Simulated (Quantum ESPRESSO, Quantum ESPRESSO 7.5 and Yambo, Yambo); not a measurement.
## Mg2Si (Fm-3m): G0W0 on several meshes in Yambo

Wanted: mesh dependence of G0W0 for Mg2Si (Fm-3m).

Program: Quantum ESPRESSO 7.5 and Yambo 5.3.0. Level of theory: PBE and many-body steps on it, plane waves. Results are calculated unless marked as measured.

## Step 1: Starting point

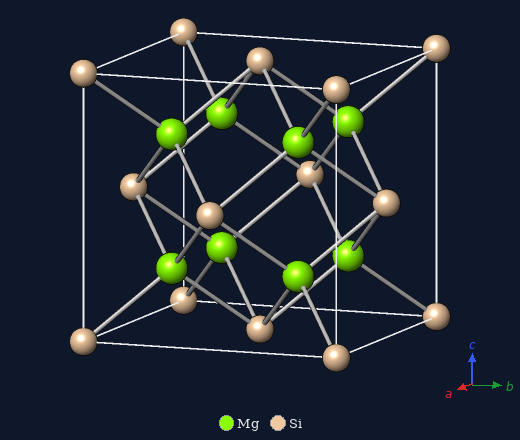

The cell as given, slightly off an axis (magnesium green, silicon light orange). This picture shows the conventional cell, with its axes. Some periodic images of atoms are drawn too.

The cell and positions come from the Crystallography Open Database and are kept as given unless a step says otherwise.

## Step 2: Empty states on the mesh, 2×2×2 mesh, 116 bands

This step: Quantum ESPRESSO 7.5; DFT, PBE, plane waves, norm-conserving pseudopotentials.

The sums over transitions need many empty states on a uniform mesh; this step solves for them.

Contents of pw.in:

```
&control
  calculation = 'nscf'
  prefix = 'x'
  outdir = 'o'
  pseudo_dir = 'pseudo'
/
&system
  ibrav = 0
  nat = 3
  ntyp = 2
  ecutwfc = 76.0
  nbnd = 116
  force_symmorphic = .true.
/
&electrons
  conv_thr = 1e-9
  electron_maxstep = 80
  diago_full_acc = .true.
  diago_thr_init = 5e-6
/
ATOMIC_SPECIES
  Mg 24.305 Mg.upf
  Si 28.085 Si.upf
CELL_PARAMETERS angstrom
  -0.0000000000 3.1750000000 3.1750000000
  3.1750000000 -0.0000000000 3.1750000000
  3.1750000000 3.1750000000 -0.0000000000
ATOMIC_POSITIONS crystal
  Mg 0.2500000000 0.2500000000 0.2500000000
  Mg 0.7500000000 0.7500000000 0.7500000000
  Si 0.0000000000 0.0000000000 0.0000000000
K_POINTS automatic
  2 2 2 0 0 0
```

On the command line:

```bash
$ OMP_NUM_THREADS=1 mpirun -n 4 pw.x -nk 4 -in pw.in > pw.out
```

The program printed:

```text
Program PWSCF v.7.5 starts

     This program is part of the open-source Quantum ESPRESSO suite
     for quantum simulation of materials; please cite
         "P. Giannozzi et al., J. Phys.:Condens. Matter 21 395502 (2009);
         "P. Giannozzi et al., J. Phys.:Condens. Matter 29 465901 (2017);
         "P. Giannozzi et al., J. Chem. Phys. 152 154105 (2020);
     in publications or presentations arising from this work. More details at

     Atomic positions and unit cell read from directory:
     o/x.save/

     Message from routine setup:
[...]
75.2699  75.2700  76.6555  76.9023

          k =-0.7071 0.0000 0.0000 (  4824 PWs)   bands (ev):

[...]
53.4786  55.8425  56.0510  56.0510  56.1361  56.5146  56.5146  56.6047
     [... 3 further rows ...]
    71.8785  73.2593  73.2593  73.3059  73.3059  74.3978  74.3978  74.4177
    74.8503  75.3548  75.7292  76.0918

     highest occupied, lowest unoccupied level (ev):     5.8639    6.0666

     XML data file, pseudopotentials, collected wavefunctions

=------------------------------------------------------------------------------=
   JOB DONE.
=------------------------------------------------------------------------------=
```

Wall time 5.3 s (4 MPI ranks of Arm Neoverse V1, shared host); peak memory 0.33 GiB; 21 s of CPU time.

Numbers from this step:

* gap: 0.2027 eV
* k of the valence top: 0, 0, 0
* k of the conduction bottom: 0, -0.5, -0.5
* least direct gap: 1.861 eV
* k points computed: 3
* lowest point of the top converged band, above the valence top: 67.5471 eV

On this mesh the gap is 0.203 eV.

The density comes from a self-consistent run that is not shown.

## Step 3: Conversion and set-up

This step: Yambo 5.3.0; conversion and set-up on PBE, plane waves, norm-conserving pseudopotentials.

The states are converted to the many-body program's format and the q mesh is built.

On the command line:

```bash
$ (cd o/x.save; p2y > p2y.log; mv SAVE ../..); yambo > setup.log
```

The program printed:

```text
 Yambo, version 5.3.0

 [02] CORE Variables Setup
 =========================

  [02.01] Unit cells
  ==================

  Cell kind             :  FCC
  Atoms in the cell     :  Mg  Si
  number of Mg atoms    :  2
  number of Si atoms    :  1

  List of atomic masses
  Mass of Mg    :  24.30500
  Mass of Si    :  28.08500

  List of atomic coordinates    : [cc]
  Mg1       :  2.999940  2.999940  2.999940  order 1
  Mg2       :  8.999821  8.999821  8.999821  order 2
  Si1       :  0.000000  0.000000  0.000000  order 3

[...]
0.000000  0.000000  0.000000  0.000000  0.000000  0.000000  0.000000  0.000000

 [03] Transferred momenta grid and indexing
 ==========================================

 IBZ Q-points                                      :  3
 BZ  Q-points                                      :   8

 K/Q-points units:
 rlu = crystal or reduced units; cc = cartesian coordinates; iku = interal k-units

 Q [1]          [rlu]:  0.000000  0.000000  0.000000
 Q [2]          [rlu]:  0.10906E-16  0.10906E-16 -0.50000
 Q [3]          [rlu]: -0.14976E-16 -0.50000     -0.50000

  [03.01] X indexes
  =================

   [03.01.01] Sigma indexes
   ========================

 [06] Game Over & Game summary
```

## Step 4: 2×2×2

G0W0 replaces the xc potential by the self-energy, built once from these orbitals. Only a window of levels is corrected, while the sums run over the empty bands that the input names.

This step: G0W0 on PBE, plane waves, norm-conserving pseudopotentials.

Contents of gw13.in:

```
HF_and_locXC
gw0
dyson
ppa
em1d
rim_cut
RandQpts= 1000000
RandGvec= 1 RL
EXXRLvcs= 76 Ry
VXCRLvcs= 304 Ry
Chimod= "HARTREE"
% BndsRnXp
 1 | 116 |
%
NGsBlkXp= 12 Ry
% LongDrXp
 1 | 1 | 1 |
%
% GbndRnge
 1 | 116 |
%
DysSolver= "n"
ExtendOut
PPAPntXp= 27.21138 eV
% QPkrange
 1 | 1 | 11 | 14 |
 3 | 3 | 11 | 14 |
%
```

On the command line:

```bash
$ OMP_NUM_THREADS=1 mpirun -n 4 yambo -F gw13.in -J gw13 -C gw13 > gw13.log
```

The program printed:

```text
 Yambo, version 5.3.0

 [02] CORE Variables Setup
 =========================

  [... cell, symmetries and grids as in the set-up ...]

  [02.05] Energies & Occupations
  ==============================

  [X] === General ===
  [X] Electronic Temperature                        :  0.000000  0.000000 [eV K]
  [X] Bosonic    Temperature                        :  0.000000  0.000000 [eV K]
  [X] Finite Temperature mode                       : no
  [X] El. density                                   :  0.37493E+24 [cm-3]
  [X] Fermi Level                                   :  5.863858 [eV]

  [X] === Gaps and Widths ===
  [X] Conduction Band Min                           :  0.202745 [eV]
  [X] Valence Band Max                              :  0.000000 [eV]
  [X] Filled Bands                                  :  12
  [X] Empty Bands                                   :   13  116
  [X] Direct Gap                                    :  1.861212 [eV]
  [X] Direct Gap localized at k                     :  1
  [X] Indirect Gap                                  :  0.202745 [eV]
  [X] Indirect Gap between kpts                     :  1  3
  [X] Last valence band width                       :  1.947426 [eV]
  [X] 1st conduction band width                     :  1.658467 [eV]

 [03] Transferred momenta grid and indexing
 ==========================================

 IBZ Q-points                                      :  3
 BZ  Q-points                                      :   8

 K/Q-points units:
 rlu = crystal or reduced units; cc = cartesian coordinates; iku = interal k-units

 Q [1]          [rlu]:  0.000000  0.000000  0.000000
 Q [2]          [rlu]:  0.10906E-16  0.10906E-16 -0.50000
 Q [3]          [rlu]: -0.14976E-16 -0.50000     -0.50000

 [04] Coloumb potential Random Integration (RIM)
 ===============================================

  [04.01] RIM initialization
  ==========================

  * Diagonal components only detected *

  8 x (sBL volume)        :  0.574225 [a.u.]
  sBZ random points       :  1000000
  Points outside the sBZ  :   7996195
  RL volume               :  0.574225 [a.u.]
  Integrated volume       :  0.574498 [a.u.]

  [04.02] RIM integrals
  =====================

  Gamma point sphere radius             :  0.150769 [a.u.]
  Points outside the sphere             :   799659
  [Int_sBZ(q=0) 1/q^2]*(Vol_sBZ)^(-1/3) =:  7.764404
                                 should be <:  7.795600

  Summary of Coulomb integrals for non-metallic bands |Q|[au] RIM/Bare

  Q [1] 0.100000E-4 0.995998 * Q [2] 0.453459 1.063913
  Q [3] 0.523609 1.063520

 [05] Dipoles
 ============

  [05.01] Setup: observables and procedures
  =========================================

 [06] Dynamic Dielectric Matrix (PPA)
 ====================================

 [WR./gw13//ndb.pp]--------------------------------------------------------------
  Brillouin Zone Q/K grids (IBZ/BZ)                :   3   8   3   8
  RL vectors                                       :   5769 [WF]
  Coulomb cutoff potential                         : none
  Electronic Temperature                           :  0.000000 [K]
  Bosonic    Temperature                           :  0.000000 [K]
  PPA    diel. fun.  energies                      : Perdew, Burke & Ernzerhof(X)+Perdew, Burke & Ernzerhof(C)
  wavefunctions                                    : Perdew, Burke & Ernzerhof(X)+Perdew, Burke & Ernzerhof(C)
  Global Gauge                                     : length
  X matrix size                                    :   331
  X band range                                     :    1  116
  X e/h energy range                               : -1.000000 -1.000000 [eV]
  X Time ordering                                  : R
  X Hxc Kernel                                     : HARTREE
  X Drude frequency                                :  0.000000  0.000000
  X poles                                          :  100.0000 [o/o]
  RL vectors in the sum                            :   5769
  [r,Vnl] included                                 : yes
  Field direction                                  :  0.577350E-5  0.577350E-5  0.577350E-5
  BZ energy Double Grid                            : no
  BZ energy DbGd points                            : 0
  BZ Q point size factor                           : -1.000000
  X Optical Averaged directions                    : none

 [07] Local Exchange-Correlation + Non-Local Fock
 ================================================

 [VXC] Plane waves :   38781
 [EXS] Plane waves :   4957

 QP @ state[ 1 ] K range:  1  1
 QP @ state[ 1 ] b range:  11  14
 QP @ state[ 2 ] K range:  3  3
 QP @ state[ 2 ] b range:  11  14

 [xc] Functional : Perdew, Burke & Ernzerhof(X)+Perdew, Burke & Ernzerhof(C)
 [xc] LIBXC used to calculate xc functional
  PP Number of Atomic Species                      :  2
  NLCC RL compoments                               :   38781
  PP Number of Atomic Species                      :  2
  NLCC RL compoments                               :   38781

 [xc] E_xc :  -17.09900 [Ha]
      E_xc :  -34.19800 [Ry]

  Local XC kind (lXC) : Perdew, Burke & Ernzerhof(X)+Perdew, Burke & Ernzerhof(C)
  Non-Local XC kind (nlXC) : Hartree-Fock

  Corrections @ K [1] :  [eV]
 <11|nlXC|11> = -12.03116  0.89408E-17 <11|lXC|11> = -10.20671 -0.18882E-15
 <12|nlXC|12> = -12.03116 -0.11563E-16 <12|lXC|12> = -10.20671  0.18882E-15
 <13|nlXC|13> = -4.373050  0.59969E-17 <13|lXC|13> = -9.132030  0.28323E-15
 <14|nlXC|14> = -4.894777  0.67441E-17 <14|lXC|14> = -9.437426 -0.70866E-22

  Corrections @ K [3] :  [eV]
 <11|nlXC|11> = -11.95448 -0.15059E-16 <11|lXC|11> = -9.815041  0.59006E-17
 <12|nlXC|12> = -11.95448  0.27962E-17 <12|lXC|12> = -9.815042  0.35403E-16
 <13|nlXC|13> = -3.646065 -0.14549E-17 <13|lXC|13> = -7.504795  0.20652E-16
 <14|nlXC|14> = -5.142637 -0.15489E-17 <14|lXC|14> = -9.349027 -0.12346E-22

  [07.01] Hartree-Fock occupations report
  =======================================

  [Hartree-Fock] === General ===
  [Hartree-Fock] Electronic Temperature             :  0.000000  0.000000 [eV K]
  [Hartree-Fock] Bosonic    Temperature             :  0.000000  0.000000 [eV K]
  [Hartree-Fock] Finite Temperature mode            : no
  [Hartree-Fock] El. density                        :  0.37493E+24 [cm-3]
  [Hartree-Fock] Fermi Level                        :  5.863858 [eV]

  [Hartree-Fock] === Gaps and Widths ===
  [Hartree-Fock] Conduction Band Min                :  1.253390 [eV]
  [Hartree-Fock] Valence Band Max                   : -0.703241 [eV]
  [Hartree-Fock] Filled Bands                       :  12
  [Hartree-Fock] Empty Bands                        :   13  116
  [Hartree-Fock] Direct Gap                         :  1.956631 [eV]
  [Hartree-Fock] Direct Gap localized at k          :  2
  [Hartree-Fock] Indirect Gap                       :  1.956631 [eV]
  [Hartree-Fock] Indirect Gap between kpts          :  2  2
  [Hartree-Fock] Last valence band width            :  3.383623 [eV]
  [Hartree-Fock] 1st conduction band width          :  5.366801 [eV]

 [08] Dyson equation: Newton solver
 ==================================

  [08.01] G0W0 (W PPA)
  ====================

  [  GW  ] Bands range     :    1  116
  [GW/PPA] G damping       :  0.100000 [eV]

  QP @ state[ 1 ] K range:  1  1
  QP @ state[ 1 ] b range:  11  14
  QP @ state[ 2 ] K range:  3  3
  QP @ state[ 2 ] b range:  11  14

   Sc/G bands                                       :    1  116
   Sc/G damping                                     :  0.100000 ev
   Sc bands terminator                              : no
   Sx RL components                                 :   4957

   QP @ state[ 1 ] K range                          :  1  1
   QP @ state[ 1 ] b range                          :  11  14
   QP @ state[ 2 ] K range                          :  3  3
   QP @ state[ 2 ] b range                          :  11  14
   GF energies kind                                 : Perdew, Burke & Ernzerhof(X)+Perdew, Burke & Ernzerhof(C)
   GF WF`s kind                                     : Perdew, Burke & Ernzerhof(X)+Perdew, Burke & Ernzerhof(C)
   Xs energies kind                                 : Perdew, Burke & Ernzerhof(X)+Perdew, Burke & Ernzerhof(C)
   Xs WF`s kind                                     : Perdew, Burke & Ernzerhof(X)+Perdew, Burke & Ernzerhof(C)

 [11] Game Over & Game summary
```

Numbers from this step:

| Property | Result |
| --- | --- |
| G0W0 gap on the points computed | 0.7308 eV |
| starting gap on the mesh | 0.2027 eV |
| k of the valence top | 0, 0, 0 |
| k of the conduction bottom | 0, -0.5, -0.5 |
| least direct G0W0 gap on the computed points | 2.457 eV |
| Z at the valence top | 0.7749 |
| Z at the conduction bottom | 0.8006 |

The gap on the mesh goes from 0.20 eV to 0.73 eV, a correction of +0.53 eV.

## Step 5: Empty states on the mesh, 6×6×6 mesh, 116 bands

This step: Quantum ESPRESSO 7.5; DFT, PBE, plane waves, norm-conserving pseudopotentials.

pw.in: that of step 2 with these lines changed.

```diff
@@ -32,2 +32,2 @@
 K_POINTS automatic
-  2 2 2 0 0 0
+  6 6 6 0 0 0
```

On the command line:

```bash
$ OMP_NUM_THREADS=1 mpirun -n 4 pw.x -nk 4 -in pw.in > pw.out
```

The program printed:

```text
[banner, memory and clock lines left out]
Program PWSCF v.7.5 starts

     Atomic positions and unit cell read from directory:
     o/x.save/

     Message from routine setup:
     using ibrav=0 with symmetry is DISCOURAGED, use correct ibrav instead

     G-vector sticks info

     bravais-lattice index     =            0
     lattice parameter (alat)  =       8.4851  a.u.
     unit-cell volume          =     431.9742 (a.u.)^3
     number of atoms/cell      =            3
     number of atomic types    =            2
     number of electrons       =        24.00
[...]
[... 3 further rows ...]
[...]
74.1633  74.1633  75.1221  75.1221

          k = 0.2357 0.2357-0.2357 (  4813 PWs)   bands (ev):

[...]
52.5725  54.0079  54.0079  54.0136  56.0772  57.4203  57.4203  58.2720
     [... 3 further rows ...]
    70.8652  73.0366  73.0366  73.0427  75.1284  75.1284  75.3471  75.6571
    75.6571  76.2343  76.3870  76.6232

          k =-0.3536-0.3536 0.3536 (  4850 PWs)   bands (ev):

     [... further k-points ...]

     highest occupied, lowest unoccupied level (ev):     5.8639    6.0666

     XML data file, pseudopotentials, collected wavefunctions
```

Elapsed: 18 s, on 4 MPI ranks; peak memory 0.38 GiB.

Numbers from this step:

* gap: 0.2027 eV
* k of the valence top: 0, 0, 0
* k of the conduction bottom: 0, -0.5, -0.5
* least direct gap: 1.861 eV
* k points computed: 16
* lowest point of the top converged band, above the valence top: 67.5471 eV

On this mesh the gap is 0.203 eV.

(Part 1 of 2 ends here.)

[Paths, hosts, dates, memory and timing lines, banners, echoed tables and standing remarks are left out of the program output.]

[Logs are printed without paths, hosts, clocks, repeated set-up lines and the standing remarks that a program may print on its own settings, such as how far it seeks lower states.]

[Runs of the session that timed out or met a known fault of the program may be left out.]

[Hosts, paths, dates, database ids (printed as entryN), source tags and the programs' standing remarks are cut or masked in the printed files.]
